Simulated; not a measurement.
## O_i (void) in LiF (Fm-3m): charge-transition levels and formation energies

Wanted: the transition levels of a interstitial in LiF (Fm-3m), from a cell of 54 host atoms with 1 O put in.

Method: place-levels on PBEsol runs: charge-transition levels and formation energies with image-charge correction and potential alignment at the atomic sites; PAW set soft_1.

In doubt: warnings of the run leave room for a lower electronic state (in some of the runs), so energies may not be the lowest and differences between runs may mislead.

## 1. Set-up

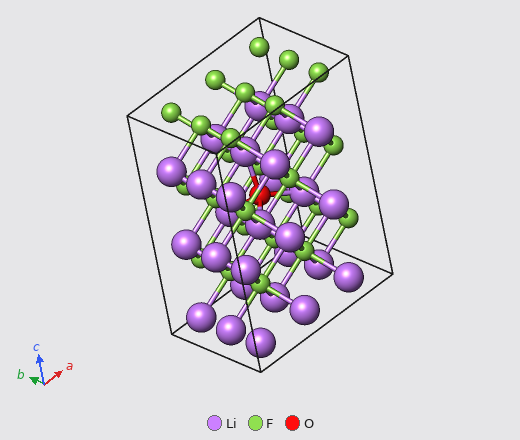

Start, viewed slightly off an axis; lithium purple, fluorine green, oxygen red. Bonds to atoms that aren't drawn are left out.

The cell holds 55 atoms: 27 Li, 27 F and 1 O. Its edges and angles: a = 8.499 Å, b = 8.499 Å, c = 8.499 Å, α = 60.0°, β = 60.0°, γ = 60.0°. It derives from LiF (space group Fm-3m). Nearest the centre at fractional (0.083, 0.750, 0.750): O55 at 0.00 Å, Li17 at 1.73 Å, F54 at 1.73 Å, F16 at 1.73 Å, F12 at 1.73 Å, Li5 at 1.73 Å, Li13 at 1.73 Å, Li35 at 1.73 Å.

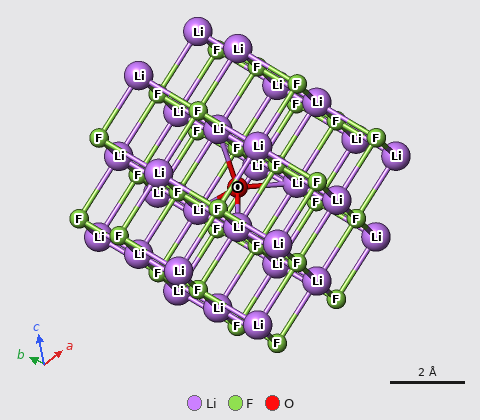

The atoms within 5 Å of the centre.

The host's dielectric constants go in as inputs: 2.09 for the electrons alone, 9.46 with the ions, from a response run on this crystal (DFPT, PBEsol) at that run's own cell.

The cell's shortest repeat is 8.5 Å.

## 2. The runs of each charge state

A transition level is the Fermi level at which two charge states cost the same, so each charge needs its own total energy, at its own relaxed structure.

Each atom starts 0.05 Å or so off its site in a random direction: a symmetric start keeps its symmetry, and would miss off-centre moves and Jahn–Teller distortions. Forces are taken at one point at (¼, ¼, ¼). The cell holds 2 electrons more than the neutral one, with a uniform background that keeps it neutral on the whole.

The sampling was tested on the host first: at the k-points planned (1x1x1 shifted 0.25 0.25 0.25) its energy lies 0.006 eV an atom from the dense-mesh value, under the bound of 0.02 eV set for this test; that bounds the host's error, not the defect's.

One state's input; the others differ in charge, spin, start and seed, and in occupations where the table says so.

qm2.relax/input.yaml reads:

```yaml
crystal:
  lattice:
    - [0.0, 6.00988155, 6.00988155]
    - [6.00988155, 0.0, 6.00988155]
    - [6.00988155, 6.00988155, 0.0]
  atoms:
    - { symbol: Li, position: [0.0, 0.0, 0.0] }
    - { symbol: F, position: [0.16666667, 0.16666667, 0.16666667] }
    - { symbol: Li, position: [0.0, 0.0, 0.33333333] }
[... 1 atom line left out ...]
    - { symbol: Li, position: [0.0, 0.0, 0.66666667] }
[... 1 atom line left out ...]
    - { symbol: Li, position: [0.0, 0.33333333, 0.0] }
[... 2 atom lines left out ...]
    - { symbol: F, position: [0.16666667, 0.5, 0.5] }
[... 1 atom line left out ...]
    - { symbol: F, position: [0.16666667, 0.5, 0.83333333] }
    - { symbol: Li, position: [0.0, 0.66666667, 0.0] }
[... 2 atom lines left out ...]
    - { symbol: F, position: [0.16666667, 0.83333333, 0.5] }
    - { symbol: Li, position: [0.0, 0.66666667, 0.66666667] }
    - { symbol: F, position: [0.16666667, 0.83333333, 0.83333333] }
[... 10 atom lines left out ...]
    - { symbol: Li, position: [0.33333333, 0.33333333, 0.66666667] }
[... 5 atom lines left out ...]
    - { symbol: Li, position: [0.33333333, 0.66666667, 0.66666667] }
[... 1 atom line left out ...]
    - { symbol: Li, position: [0.66666667, 0.0, 0.0] }
[... 2 atom lines left out ...]
    - { symbol: F, position: [0.83333333, 0.16666667, 0.5] }
    - { symbol: Li, position: [0.66666667, 0.0, 0.66666667] }
[... 2 atom lines left out ...]
    - { symbol: F, position: [0.83333333, 0.5, 0.16666667] }
[... 3 atom lines left out ...]
    - { symbol: F, position: [0.83333333, 0.5, 0.83333333] }
    - { symbol: Li, position: [0.66666667, 0.66666667, 0.0] }
[... 2 atom lines left out ...]
    - { symbol: F, position: [0.83333333, 0.83333333, 0.5] }
[... 1 atom line left out ...]
    - { symbol: F, position: [0.83333333, 0.83333333, 0.83333333] }
    - { symbol: O, position: [0.083333, 0.75, 0.75] }
  host:
    repeats: [3, 3, 3]
    atoms:
      - { symbol: Li, position: [0.0, 0.0, 0.0] }
      - { symbol: F, position: [0.5, 0.5, 0.5] }
total_charge: -2
basis:
  ecutwfc: 420
  xc_grid: 2
hamiltonian:
  xc: pbesol
  pseudopotentials: { kind: paw, paw: { folder: soft_1 }, xc_functional: pbe }
kpoints:
  mp_grid: { grid: [1, 1, 1], shift: [0.25, 0.25, 0.25] }
scf:
  occupations: { method: fixed }
  max_iter: 80
output:
  forces: true
  charged_corrections:
    epsilon: 2.09
    static_epsilon: 9.46
    defect_position: [0.083333, 0.75, 0.75]
relax:
  f_tol: 0.02
  max_steps: 80
  random_displacement: { amplitude: 0.05, seed: 7558 }
checkpoint:
  write: "../qm2.relax.run"
  compress: false
  write_wavefunctions: true
  write_every: 100000
```

The run is started by

```sh
dft run input.yaml --threads 4 --pin off --max-ram 7536MiB --backend cpu --events-out ev --progress --plain --runs-dir out
```

The relaxed structure is kept and the sampling changed to a 2×2×2 shifted mesh.

The run of this state that the levels use, under PBEsol:

qm2.point/input.yaml reads:

```yaml
crystal:
  checkpoint: "../qm2.relax.run"
  host: checkpoint
total_charge: -2
basis:
  ecutwfc: 420
  xc_grid: 2
hamiltonian:
  xc: pbesol
  pseudopotentials: { kind: paw, paw: { folder: soft_1 }, xc_functional: pbe }
kpoints:
  mp_grid: { grid: [2, 2, 2], shift: [0.5, 0.5, 0.5] }
scf:
  occupations: { method: fermi_dirac, width: 0.01 }
  max_iter: 80
output:
  forces: true
  eigenvalues: true
  charged_corrections:
    epsilon: 2.09
    static_epsilon: 9.46
    defect_position: [0.083333, 0.75, 0.75]
  eigenstates: { localisation: true }
  populations: true
checkpoint:
  read: "../qm2.relax.run"
  write: "../qm2.point.run"
  compress: false
  write_wavefunctions: false
  write_every: 100000
```

Relaxations under PBEsol at one point at (¼, ¼, ¼); times on 4 threads of Arm Neoverse V1, shared host:

```
charge  moment (μB)  occupations        outcome  steps  largest displacement against the far atoms (Å)     time
    −2            0        fixed      converged      6                                            0.60     37 s
    −1            1        fixed      converged     16                                            1.96  1.9 min
     0            0        fixed  not converged      -                                               -     18 s
     0            0  fermi-dirac      converged     14                                            1.26     66 s
     0            2        fixed      converged      9                                            0.62     64 s
```

Single points under PBEsol at a 2×2×2 shifted mesh; times on 4 threads of Arm Neoverse V1, shared host:

```
charge  moment (μB)  occupations    outcome  time
    −2            0  fermi-dirac  converged  25 s
    −1            1  fermi-dirac  converged  59 s
     0            0  fermi-dirac  converged  26 s
     0            2  fermi-dirac  converged  63 s
```

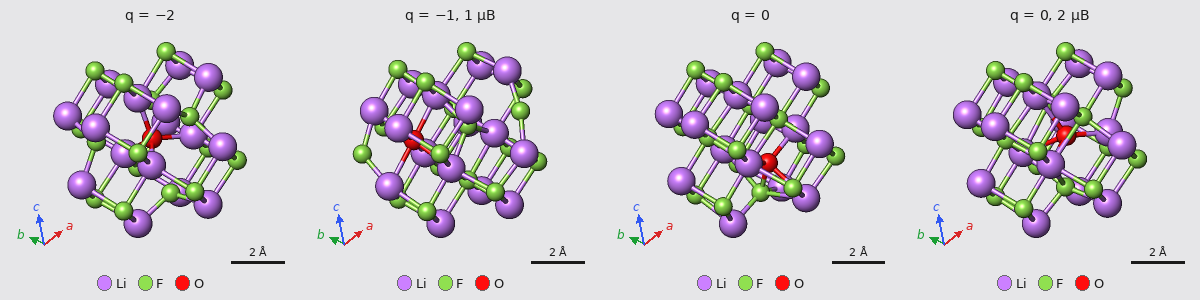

The structures near the centre after relaxation with PBEsol, by charge.

Distances (Å) from O55 to the nearest atoms after relaxation with PBEsol:

```
charge  moment (μB)       1.       2.       3.       4.       5.       6.
    −2            0  Li 1.70  Li 1.70  Li 1.70  Li 1.70   F 2.31   F 2.31
    −1            1  Li 1.91  Li 1.91  Li 1.93  Li 1.93  Li 2.02  Li 2.02
     0            0   F 1.48  Li 1.83  Li 1.83  Li 2.05  Li 2.05   F 2.21
     0            2  Li 1.76   F 2.00   F 2.00   F 2.00  Li 2.03  Li 2.04
```

## 3. Placing the levels, PBEsol

A charged cell interacts with its images and the background, and its potential has another zero than the host's. place-levels removes the first by a point-charge model, screened by the static dielectric constant since the ions have relaxed around the charge, and the second by comparing potentials at atoms far from the defect.

The host is a run of the defect-free crystal in the same cutoffs, grids and k-points, so that basis and sampling errors cancel in part in the differences. The host is run in a cell of 2 atoms on a matching mesh. Its band edges are searched through the zone by a band path, so the gap is smaller than, or equal to, that on the mesh. Chemical potentials are energies per atom of O (O2 molecule), run with the same functional and cutoff.

levels.point.yaml reads:

```yaml
host:
  run: host.point.run
states: [qm2.point.run, qm1_M1.point.run, q0.point.run, q0_M2.point.run]
geometry_from:
  qm2.point.run: qm2.relax.run
  qm1_M1.point.run: qm1_M1.relax.run
  q0.point.run: q0.relax_smeared.run
  q0_M2.point.run: q0_M2.relax.run
chemical_potentials:
  O:
    energy: -558.291301
    dataset: <sha256 of the dataset>
epsilon: 2.09
static_epsilon: 9.46
vertical:
  - { from: qm2.point.run, to: qm2.point_neutral.run }
  - { from: qm1_M1.point.run, to: qm1_M1.point_neutral.run }
```

The run is started by

```sh
dft place-levels levels.point.yaml -- --threads 4 --pin off --max-ram 7536MiB
```

Numbers of over 12 decimals in the logs are rounded to 6 here.

The log of the run:

```text
[... repeated set-up lines and file paths are left out, and long positions are rounded to six places ...]
(0/-1) 4.206 eV above the valence edge, 4.851 eV under the conduction edge
(-1/-2) 7.131 eV above the valence edge, 1.927 eV under the conduction edge
formation energy of charge 0: +3.887 eV with the Fermi level at the valence edge
formation energy of charge -1: +8.093 eV with the Fermi level at the valence edge
formation energy of charge -2: +15.224 eV with the Fermi level at the valence edge
vertical -2 to 0: no energy, since no alignment is typed
  the change from vertical[0].from (qm2.point.run) to vertical[0].to (qm2.point_neutral.run): by its potential at epsilon 2.09 it stands at 0.128 0.795 0.791, with an rms radius of about 1.7 Å (1.0 1.0 1.0 Å across the planes of the cell's vectors); [...]
vertical -1 to 0: no energy, since no alignment is typed
  the change from vertical[1].from (qm1_M1.point.run) to vertical[1].to (qm1_M1.point_neutral.run): by its potential at epsilon 2.09 it stands at 0.820 0.845 0.832, with an rms radius of about 3.0 Å (2.1 2.1 0.0 Å across the planes of the cell's vectors); [...]
  edges by pbesol, gap 9.057 eV; the host is sampled to repeats of 17.00 Å
  the defect's cells are sampled to repeats of 17.00 Å, like sampling
  charge 0: +0.000 eV for its dipole among its images, +0.000 omitted
  charge -1: -27726.3553 eV with its correction of +0.091 eV, at epsilon 9.46, aligned at sites: +0.1995 eV, mean over 22 atomic sites at or beyond 4.25 Å from the defect at [0.0833, 0.7500, 0.7500], with -0.000000 for the charge's moments and without [...]
  charge -2: -27718.2279 eV with its correction of +1.178 eV, at epsilon 9.46, aligned at sites: -0.0085 eV, mean over 22 atomic sites at or beyond 4.25 Å from the defect at [0.0833, 0.7500, 0.7500], with +0.000000 for the charge's moments and without [...]
  charge 0: states[3] (q0_M2.point.run) stands 1.089 eV higher, with a moment of 2.00 μB against 0.00
  of states[2] (q0.point.run): its alignment with the host at atomic sites is doubtful: the mean over the far sites moves by +0.0958 eV from their farther parts to their nearer, more than 0.05 eV. [...]
  of states[1] (qm1_M1.point.run): it parts from the run at its places by a charge that spreads by about 2.1 Å along one vector (1.2 Å or more is wide), by its potential at epsilon 2.09, taken for that of held ions (one typed too small widens it), where the [...]
  of states[0] (qm2.point.run): it parts from the run that its charge is read beside by 2 carriers, of which the mean alone is read, by its potential at epsilon 2.09, taken for that of held ions (one typed too small widens it): that is narrow, but one of them [...]
  of states[3] (q0_M2.point.run): its alignment with the host at atomic sites is doubtful: the mean over the far sites moves by +0.0859 eV from their farther parts to their nearer, more than 0.05 eV. [...]
  of vertical[0].from (qm2.point.run): of the run under geometry_from: earlier_solves_read_negative; [...]
  vertical[0].to (qm2.point_neutral.run): levels filled in part (TS 0.019 eV): its energy is of no whole electron's
  of vertical[1].from (qm1_M1.point.run): it parts from the run at its places by a charge that spreads by about 2.1 Å along one vector (1.2 Å or more is wide), by its potential at epsilon 2.09, taken for that of held ions (one typed too small widens it), [...]
```

Run time: 0.42 s. Hardware: 4 threads of Arm Neoverse V1, shared host.

Levels between the charges placed, in eV above the valence top:

```
        gap (eV)  (0/−1)  (−1/−2)
PBEsol      9.06    4.21     7.13
```

Corrections by state:

```
charge  moment (μB)  image terms and alignment (eV)  band filling (eV)  ε used  over the lowest of its charge, as the program ranks them, band filling apart (eV)
     0          0.0                           0.000                  -       -                                                                              0.000
    −1          1.0                           0.091                  -    9.46                                                                              0.000
    −2          0.0                           1.178                  -    9.46                                                                              0.000
     0          2.0                           0.000                  -       -                                                                              1.089
```

The charged structures listed were also run neutral, and place-levels reads from each pair, by the potential or the spins, how wide the charge is by which they differ; that can be the carrier of either run.

```
charge  rms radius (Å)  spread where it is widest against the cell (Å)  wide from (Å)  reading
    −1             3.0                                            2.10           1.20     wide
    −2             1.7                                            1.03           1.20   narrow
```

The neutral runs of these pairs need not share the spin of the lowest neutral state, and very wide values only mean spread over the cell.

From the program's caveats on the states, each cut to its opening words:

- charge 0: its alignment with the host at atomic sites is doubtful: the mean over the far sites moves by +0.0958 eV from their farther parts to their nearer, more than [...]
- charge −1 (1 μB): it parts from the run at its places by a charge that spreads by about 2.1 Å along one vector (1.2 Å or more is wide), by its potential at epsilon 2.09, taken [...]
- charge −1 (1 μB): its alignment with the host at atomic sites is doubtful: a part of the defect, F at [0.3654, 0.3069, 0.8310], stands 3.23 Å off the defect's place or the [...]
- charge −1 (1 μB): its alignment with the host at atomic sites is doubtful: the mean over the far sites moves by +0.1320 eV from their farther parts to their nearer, more than [...]
- charge −1 (1 μB): the far atoms show a dipole or second moment of the defect's charge, for which the correction takes or leaves out 0.816 eV: further moments aren't read, and [...]
- charge −2: it parts from the run that its charge is read beside by 2 carriers, of which the mean alone is read, by its potential at epsilon 2.09, taken for that of held [...]
- charge −2: its alignment with the host at atomic sites is doubtful: the mean over the far sites moves by +0.3425 eV from their farther parts to their nearer, more than [...]
- charge 0 (2 μB): its alignment with the host at atomic sites is doubtful: the mean over the far sites moves by +0.0859 eV from their farther parts to their nearer, more than [...]
- charge 0 (2 μB): its displacements don't fall off away from the defect: farther atoms stand 0.02 Å off the host's places

Chemical potentials of the elements' reference phases, run alike. Formation energy by charge state (elemental references; gap 9.06 eV):

```
charge  at valence top (eV)  at conduction bottom (eV)  correction included (eV)
     0                 3.89                       3.89                      0.00
    −1                 8.09                      -0.96                      0.09
    −2                15.22                      -2.89                      1.18
```

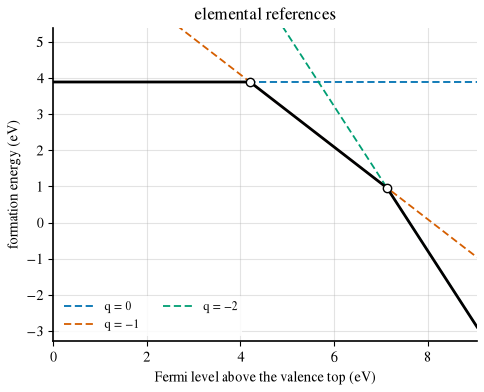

Formation energy against Fermi level; the thick line follows the lowest charge state and circles mark the transition levels.

## 4. Results

| Property | Result |
| --- | --- |
| gap of the host | 9.06 eV (PBEsol) |
| level (0/minus 1) | 4.21 eV above the valence top |
| level (minus 1/minus 2) | 7.13 eV above the valence top |
| lowest of the charges placed, just above the valence top (0.02 eV) | 0 |
| lowest of the charges placed, just below the conduction bottom (0.02 eV) | −2 |
| lowest formation energy at mid-gap of the charges run, elemental references | 3.56 eV |

Of the charges placed (−2, −1 and 0), the lowest changes at 4.21 eV (0/−1) and 7.13 eV (−1/−2) above the valence top, in a gap of 9.06 eV. Charges above 0 and below −2 were not placed, so these runs say nothing of levels that involve them. States placed: 0 at 0 μB and 2 μB; −1 at 1 μB; −2 at 0 μB. Other spin states or structures, where not listed, weren't placed. At charge −1 and 0 the atom put in ends up to 1.6 Å from its starting place, so the name tells the start alone and the levels can join different sites. O is taken at its element; compounds, which aren't counted here, bound the chemical potentials and would shift these formation energies. The program doubts the alignment of potentials for at least one state, a sign that the cell is small. Limits: the images are only 8.5 Å apart; PBEsol makes the gap too small and tends to spread out bound carriers; where a gas molecule sets a chemical potential or the host's formation energy, its binding is uncorrected; force components of up to 0.23 eV/Å remain in a run at the final settings.

[Logs are printed without paths, hosts, clocks, repeated set-up lines and the standing remarks that a program may print on its own settings, such as how far it seeks lower states.]

[Hosts, paths, dates, database ids (printed as entryN), source tags and the programs' standing remarks are cut or masked in the printed files.]

[Where a table of states has a column of steps, it counts the stored structures, which are thinned; the runs took as many ionic steps or more.]

[A defect's name tells the site on which it was built; relaxed atoms can leave that site.]

[For some hosts the program warned that the k-mesh of the response run may be too coarse for force constants and the static dielectric constant; such warnings are not shown here.]
